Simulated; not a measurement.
# GaP: Mn on a Ga site, part 3 of 3

A defect calculation: Mn on a Ga site in GaP, supercell of 32 sites.

DFT PBE, scalar-relativistic, plane waves, PAW. The steps go on from the part before.

**7. The output, continued: Mn on a Ga site (a), charge +0, atoms relaxed at the host's cell, started again with a moment of 2 muB**

The log, continued:

```text
  k-point 0 ↑: bands = ["-74.2023", "-42.9466", "-42.9464", "-42.9349", "-7.8349", "-7.8349", "-7.8348", "-7.8347", "-7.8343", "-7.8340", "-7.8323", "-7.8323", "-7.8320", "-7.8128", "-7.8117", "-7.8117", "-7.7880", "-7.7788", "-7.7779", "-7.7779", "-7.7378", "-7.7369", "-7.7367", "-7.7367", "-7.7361", "-7.7315", "-7.7314", "-7.7309", "-7.7165", "-7.7163", "-7.7163", "-7.7157", "-7.7157", "-7.7157", "-7.7145", "-7.7145", "-7.7121", "-7.7113", "-7.7113", "-7.7110", "-7.7106", "-7.7099", "-7.7082", "-7.7082", "-7.7070", "-7.7062", "-7.7058", "-7.7058", "-7.7037", "-7.6759", "-7.6759", "-7.6744", "-7.6744", "-7.6741", "-7.6725", "-7.6725", "-7.6721", "-7.6719", "-7.6707", "-7.6698", "-7.6666", "-7.6605", "-7.6605", "-7.6601", "-7.6601", "-7.6582", "-7.6553", "-7.6550", "-7.6513", "-7.6512", "-7.6497", "-7.6496", "-7.6494", "-7.6493", "-7.6493", "-7.6465", "-7.6465", "-7.6450", "-7.6427", "-4.7843", "-4.7828", "-4.7827", "-4.6007", "-3.2645", "-3.2596", "-3.2573", "-3.2572", "-3.2541", "-3.2534", "-3.2517", "-3.2517", "-3.2136", "-3.2136", "-3.2100", "-2.9327", "0.6914", "0.7078", "0.7078", "0.7114", "0.7214", "0.7311", "0.7311", "0.7365", "0.7602", "0.7603", "0.7710", "1.9344", "2.8051", "2.8068", "2.8070", "3.2592", "3.3062", "3.3241", "3.4897", "3.4921", "3.4921", "3.6289", "3.6289", "3.6351", "3.7597", "3.7598", "3.7601", "4.0795", "4.2410", "4.2538", "4.2540", "4.4180", "4.4264", "4.7830", "4.7831", "4.7838", "4.7875", "4.8064", "4.8065", "4.8069", "5.0821", "5.0822", "5.3530", "5.3531", "5.3593", "6.1053", "6.1065", "6.1065", "6.1622", "6.1743", "6.9194", "6.9195", "6.9731", "8.8257", "8.8258", "8.8348", "8.9480", "9.2110", "9.2124", "9.2125", "9.2224", "9.2346", "9.2346", "9.3771", "9.4024", "9.4279", "9.4280", "9.4476", "10.0660", "11.4612", "11.4690", "11.4691", "11.4975", "11.5031", "11.5533", "11.5534", "11.5736", "11.5782", "11.5795", "11.5797", "11.6233", "11.6284", "11.6287"]
  k-point 1 ↑: bands = ["-74.2023", "-42.9466", "-42.9464", "-42.9349", "-7.8455", "-7.8450", "-7.8416", "-7.8322", "-7.8296", "-7.8282", "-7.8264", "-7.8205", "-7.8174", "-7.8156", "-7.8125", "-7.8093", "-7.7988", "-7.7894", "-7.7883", "-7.7642", "-7.7405", "-7.7393", "-7.7282", "-7.7271", "-7.7271", "-7.7269", "-7.7267", "-7.7262", "-7.7260", "-7.7252", "-7.7242", "-7.7234", "-7.7229", "-7.7225", "-7.7212", "-7.7194", "-7.7188", "-7.7179", "-7.7174", "-7.7114", "-7.7075", "-7.7054", "-7.7053", "-7.7036", "-7.7022", "-7.7002", "-7.7001", "-7.6988", "-7.6935", "-7.6852", "-7.6824", "-7.6811", "-7.6729", "-7.6708", "-7.6704", "-7.6693", "-7.6685", "-7.6685", "-7.6667", "-7.6658", "-7.6621", "-7.6603", "-7.6593", "-7.6582", "-7.6579", "-7.6574", "-7.6571", "-7.6545", "-7.6539", "-7.6537", "-7.6536", "-7.6531", "-7.6516", "-7.6515", "-7.6490", "-7.6486", "-7.6457", "-7.6446", "-7.6412", "-5.2236", "-4.3258", "-4.3071", "-4.3011", "-4.1764", "-3.6498", "-3.6470", "-3.6418", "-3.5427", "-3.3738", "-3.0084", "-3.0000", "-2.9963", "-2.8863", "-2.6581", "-2.6564", "0.2116", "0.2962", "0.6262", "0.6430", "0.6492", "0.6933", "0.7464", "0.7512", "0.7731", "1.0528", "1.6609", "2.3441", "2.3476", "2.4278", "2.9384", "2.9518", "3.0741", "3.0777", "3.1013", "3.5633", "3.7145", "3.7267", "3.7308", "3.9379", "3.9416", "3.9457", "4.0112", "4.2585", "4.4225", "4.4261", "4.5062", "4.5156", "4.5175", "4.5443", "4.5668", "4.6139", "4.6186", "4.6653", "5.0136", "5.0228", "5.0366", "5.1260", "5.4424", "5.5427", "5.5660", "5.5678", "5.6380", "5.8557", "5.9261", "5.9356", "6.4917", "6.7678", "6.8285", "8.5472", "9.3060", "9.3188", "9.3352", "9.4320", "9.5301", "9.6289", "9.6338", "9.7134", "9.7289", "9.8043", "10.0131", "10.0771", "10.0884", "10.2108", "10.2753", "10.4062", "10.4125", "10.4224", "10.6702", "10.7353", "10.8536", "10.8623", "11.3759", "11.4482", "11.4604", "11.5528", "11.6249", "11.6438", "11.6890"]
  k-point 2 ↑: bands = ["-74.2023", "-42.9466", "-42.9464", "-42.9349", "-7.8450", "-7.8450", "-7.8414", "-7.8332", "-7.8295", "-7.8295", "-7.8267", "-7.8205", "-7.8160", "-7.8160", "-7.8120", "-7.8083", "-7.7986", "-7.7894", "-7.7894", "-7.7643", "-7.7402", "-7.7402", "-7.7270", "-7.7264", "-7.7258", "-7.7258", "-7.7257", "-7.7254", "-7.7251", "-7.7251", "-7.7244", "-7.7235", "-7.7232", "-7.7229", "-7.7229", "-7.7212", "-7.7185", "-7.7185", "-7.7181", "-7.7133", "-7.7133", "-7.7028", "-7.7028", "-7.7028", "-7.7020", "-7.6994", "-7.6994", "-7.6968", "-7.6958", "-7.6850", "-7.6832", "-7.6805", "-7.6718", "-7.6716", "-7.6709", "-7.6709", "-7.6681", "-7.6680", "-7.6658", "-7.6656", "-7.6632", "-7.6597", "-7.6597", "-7.6589", "-7.6580", "-7.6580", "-7.6559", "-7.6554", "-7.6546", "-7.6535", "-7.6535", "-7.6524", "-7.6509", "-7.6498", "-7.6493", "-7.6492", "-7.6468", "-7.6436", "-7.6417", "-5.2236", "-4.3219", "-4.3069", "-4.3068", "-4.1755", "-3.6540", "-3.6433", "-3.6432", "-3.5377", "-3.3748", "-3.0067", "-2.9986", "-2.9986", "-2.8905", "-2.6566", "-2.6566", "0.2178", "0.2976", "0.6314", "0.6449", "0.6449", "0.6871", "0.7487", "0.7488", "0.7734", "1.0420", "1.6624", "2.3469", "2.3470", "2.4315", "2.9360", "2.9543", "3.0763", "3.0763", "3.1067", "3.5552", "3.7049", "3.7390", "3.7392", "3.9353", "3.9353", "3.9570", "4.0183", "4.2553", "4.4299", "4.4300", "4.5129", "4.5129", "4.5265", "4.5330", "4.5535", "4.6038", "4.6039", "4.6596", "5.0253", "5.0268", "5.0268", "5.1112", "5.4513", "5.5425", "5.5665", "5.5665", "5.6414", "5.8620", "5.9299", "5.9299", "6.5464", "6.7735", "6.7735", "8.5538", "9.3123", "9.3245", "9.3246", "9.4388", "9.5414", "9.6267", "9.6267", "9.7149", "9.7340", "9.8029", "10.0018", "10.0793", "10.0795", "10.2213", "10.2822", "10.3907", "10.4192", "10.4193", "10.6581", "10.7354", "10.8513", "10.8514", "11.3543", "11.4557", "11.4559", "11.5496", "11.6257", "11.6257", "11.7149"]
  k-point 3 ↓: bands = ["-70.3915", "-39.2359", "-39.2358", "-39.1508", "-7.8437", "-7.8430", "-7.8395", "-7.8304", "-7.8278", "-7.8260", "-7.8242", "-7.8182", "-7.8152", "-7.8133", "-7.8092", "-7.8064", "-7.7944", "-7.7855", "-7.7845", "-7.7614", "-7.7382", "-7.7366", "-7.7262", "-7.7251", "-7.7249", "-7.7241", "-7.7239", "-7.7237", "-7.7235", "-7.7232", "-7.7215", "-7.7213", "-7.7208", "-7.7191", "-7.7189", "-7.7164", "-7.7156", "-7.7155", "-7.7147", "-7.7095", "-7.7056", "-7.7038", "-7.7026", "-7.7009", "-7.6990", "-7.6983", "-7.6980", "-7.6963", "-7.6905", "-7.6827", "-7.6794", "-7.6788", "-7.6706", "-7.6681", "-7.6675", "-7.6673", "-7.6661", "-7.6651", "-7.6644", "-7.6640", "-7.6597", "-7.6580", "-7.6569", "-7.6554", "-7.6552", "-7.6548", "-7.6545", "-7.6522", "-7.6513", "-7.6512", "-7.6505", "-7.6504", "-7.6492", "-7.6482", "-7.6458", "-7.6456", "-7.6433", "-7.6426", "-7.6382", "-5.2151", "-4.3211", "-4.3011", "-4.2959", "-4.1646", "-3.6450", "-3.6424", "-3.6381", "-3.5342", "-3.3600", "-3.0053", "-2.9965", "-2.9928", "-2.8734", "-2.6552", "-2.6536", "0.2274", "0.3092", "0.6365", "0.6554", "0.6623", "0.6994", "0.7669", "0.7726", "0.7890", "1.0876", "1.7431", "2.4199", "2.4262", "2.4434", "3.0134", "3.0241", "3.1008", "3.1068", "3.3570", "3.6776", "3.8336", "3.8341", "3.8381", "4.3726", "4.3812", "4.4267", "4.4274", "4.4322", "4.4362", "4.5230", "4.5272", "4.5293", "4.5342", "4.5813", "4.6935", "4.6984", "4.7861", "5.3005", "5.4168", "5.4571", "5.4719", "5.4875", "5.5813", "5.6060", "5.6081", "5.6446", "6.0340", "6.0486", "7.7782", "7.9451", "8.0588", "8.2383", "8.2638", "8.7068", "9.3313", "9.3459", "9.3668", "9.5038", "9.6974", "9.7007", "9.7040", "9.7915", "9.8318", "9.9040", "10.0411", "10.1413", "10.1556", "10.2534", "10.3197", "10.5130", "10.5190", "10.5328", "10.6897", "10.7609", "10.9035", "10.9171", "11.4753", "11.4873", "11.4892", "11.5887", "11.6567", "11.6778", "11.9141"]
--- Relaxed structure (2 steps of the walk, 2 accepted, 0 SCFs on fresh bases) ---
  F+E_penalty+E_count = -72747.27519289 eV   max|allowed force component| = 2.014e-3 eV/Å
  atoms:
    - { symbol: Mn, position: [0.5002854716, 0.24944111780000003, 0.24993163919999997] }
    - { symbol: Ga, position: [0.24892098309999997, 0.24948107729999996, 0.5003220574999999] }
    - { symbol: Ga, position: [0.00027230160000002446, 0.2494564955, 0.7499172749] }
    - { symbol: Ga, position: [0.5002747725, 0.7494411745999999, 0.7499068058999999] }
    - { symbol: Ga, position: [0.5010508365, 0.4986507526999999, 0.0007361923000000001] }
    - { symbol: Ga, position: [0.25098759809999993, 0.49859822419999994, 0.2506643012] }
    - { symbol: Ga, position: [-0.0013387533000000203, 0.4994692466000001, 0.4991511025] }
    - { symbol: Ga, position: [0.7494070092, 0.4994221221999999, 0.7482636273999999] }
    - { symbol: Ga, position: [0.7506286863999999, 0.24948161629999993, -0.0013848105000000277] }
    - { symbol: Ga, position: [0.49946316889999987, -0.0005374930000000206, 0.49834309739999993] }
    - { symbol: Ga, position: [0.25180094079999993, 0.00022672180000002373, 0.7514583251] }
    - { symbol: Ga, position: [0.2497922650000001, 0.7477539725999999, -0.0005305874999999571] }
    - { symbol: Ga, position: [1.0002653764999998, 0.7494477636999999, 0.2499128851] }
    - { symbol: Ga, position: [0.7515173306999998, 0.7511879457999998, 0.5012201492999999] }
    - { symbol: Ga, position: [0.0018469009999999998, 0.00025864519999999985, 0.0015248398999999997] }
    - { symbol: Ga, position: [0.7486099497999998, -0.0005894150000000653, 0.2490655503999999] }
    - { symbol: P, position: [0.4979280372, 0.0006439562999999565, 0.24760223489999994] }
    - { symbol: P, position: [0.2500592790999999, -0.00035129460000001, 0.5001191487999999] }
    - { symbol: P, position: [0.001846064699999983, 0.0008369674000000549, 0.7515243225999999] }
    - { symbol: P, position: [0.4998750319, 0.49927003529999997, 0.7499595662999999] }
    - { symbol: P, position: [0.5025029714, 0.24942507619999998, 0.0034139367000000226] }
    - { symbol: P, position: [0.25379593089999997, 0.24944478789999996, 0.25222223469999994] }
    - { symbol: P, position: [-0.001403047099999985, 0.24943197910000003, 0.49965842749999995] }
    - { symbol: P, position: [0.7500326421, 0.249462507, 0.7483153063] }
    - { symbol: P, position: [0.7504612700999999, -0.0003504577000000286, -0.0002822898000000573] }
    - { symbol: P, position: [0.500562017, 0.7498265807, 0.500068262] }
    - { symbol: P, position: [0.25005418419999986, 0.7490659295, 0.7498704709999999] }
    - { symbol: P, position: [0.2504699036, 0.4980957978, 0.0001394979000000074] }
    - { symbol: P, position: [0.000275616999999978, 0.49927501099999994, 0.2495578698] }
    - { symbol: P, position: [0.7467413319, 0.4982776561999999, 0.49640346489999987] }
    - { symbol: P, position: [0.00016751370000001042, 0.7490296179999999, -0.0003220382999999938] }
    - { symbol: P, position: [0.7504478130999999, 0.7498601887, 0.25028374229999995] }
--- Löwdin populations: 32 sites ---
  site symbol       q [e]    m [muB]
     0     Mn     14.1257     3.7496
     1     Ga     12.9502     0.0185
     2     Ga     12.9470     0.0088
     3     Ga     12.9452     0.0068
     4     Ga     12.9512     0.0184
     5     Ga     12.9512     0.0184
     6     Ga     12.9513     0.0184
     7     Ga     12.9513     0.0184
     8     Ga     12.9502     0.0185
     9     Ga     12.9513     0.0184
    10     Ga     12.9512     0.0184
    11     Ga     12.9502     0.0185
    12     Ga     12.9452     0.0068
    13     Ga     12.9502     0.0185
    14     Ga     12.9512     0.0184
    15     Ga     12.9513     0.0184
    16      P      5.1718    -0.0297
    17      P      5.0019     0.0003
    18      P      5.0030     0.0058
    19      P      5.0018     0.0003
    20      P      5.1717    -0.0296
    21      P      5.1718    -0.0296
    22      P      5.0030     0.0058
    23      P      5.0030     0.0058
    24      P      5.0019     0.0003
    25      P      5.0018     0.0003
    26      P      5.0018     0.0003
    27      P      5.0030     0.0057
    28      P      5.0018     0.0003
    29      P      5.1718    -0.0296
    30      P      5.0019     0.0003
    31      P      5.0019     0.0003
  spilling = 0.003145 (of n_electrons = 290.000000)
```

Wall time 73 s (4 threads of Intel Xeon Platinum 8488C (Sapphire Rapids), shared host); peak memory 2.7 GiB.

Relaxation path:

| step | energy from step 1 (eV/cell) | largest force component (eV/Å) |
| --- | --- | --- |
| 1 | 0.0000 | 0.0020 |
| 2 | 0.0000 | 0.0020 |

Step 1 is the start. Step 2 solves the same geometry again.

The cell's moment is 4.00 μB; within the atoms' spheres the largest parts sit on Mn1 (3.34).

For the maps the cell is shifted so that the defect's site lies at its middle.

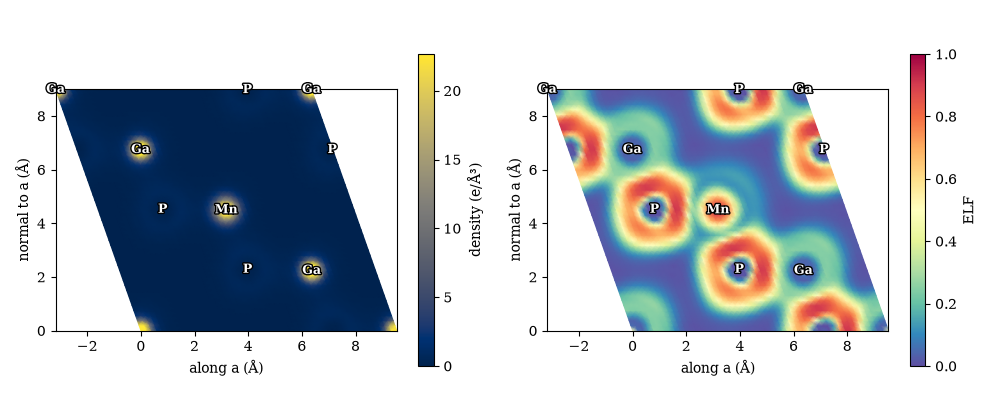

Density (left) and ELF (right) in a lattice plane of the grid's cell (edges 9.54 and 9.54 Å, at 0.499 of the third edge), which holds Mn and Ga and P. Only atoms in the plane are labelled; the density scale stops at 22.66 e/Å³. Both are smooth fields of the valence electrons: close to the nuclei they are not physical.

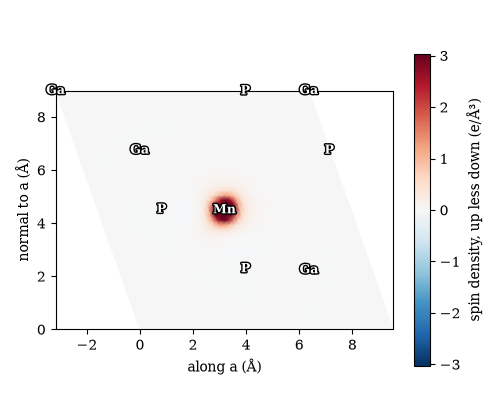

Spin density in a lattice plane of the grid's cell (edges 9.54 and 9.54 Å, at 0.499 of the third edge), which holds Mn and Ga and P.

The highest ELF values outside the cores: 0.91 on the P–Ga line, 0.8 Å from P; 0.91 on the P–Mn line, 0.8 Å from P.

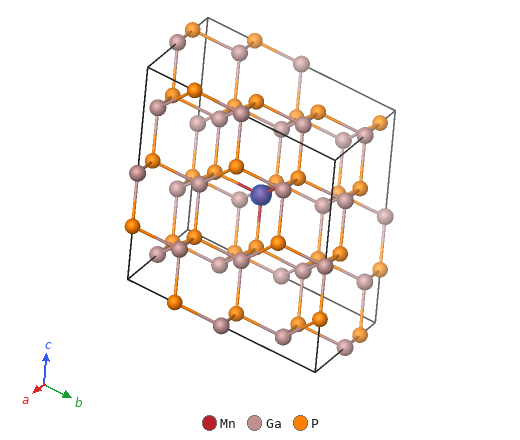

Surfaces of spin density at ±1.817 e/Å³ (blue: more up, orange: more down), with the defect at the middle of the cell.

Both starts end within 3 meV of each other, with 4.00 and 4.00 μB.

**8. Energies of the defect**

| charge | E(defect cell) - E(host) (eV) | formation energy (eV) | moment over the host's (μB) | largest move (Å) | neighbours |
| --- | --- | --- | --- | --- | --- |
| 0 | -114.341 | 1.50 | 4.00 | 0.03 | 4 P at 2.36 Å |

Atoms are taken from and returned to the elements' standard states: Ga -3783.020 eV, Mn -3898.860 eV an atom at this level.

**9. Results**

What follows sums up all 3 parts.

| quantity | value |
| --- | --- |
| formation energy, neutral | 1.50 eV |
| moment, neutral | 4.00 μB |
| nearest atoms after relaxation, one image of each, neutral | 4 P at 2.36 Å |

What this shows: Forming the neutral defect takes 1.50 eV with the elements as reservoirs. The neutral defect changes the cell's moment by 4.00 μB. A cell of 32 sites leaves finite-size errors of tenths of an eV, or more where the defect fills or empties host bands. Other minima may exist. Where the defect's electrons or holes spill into a band, band filling in so small a cell adds more.
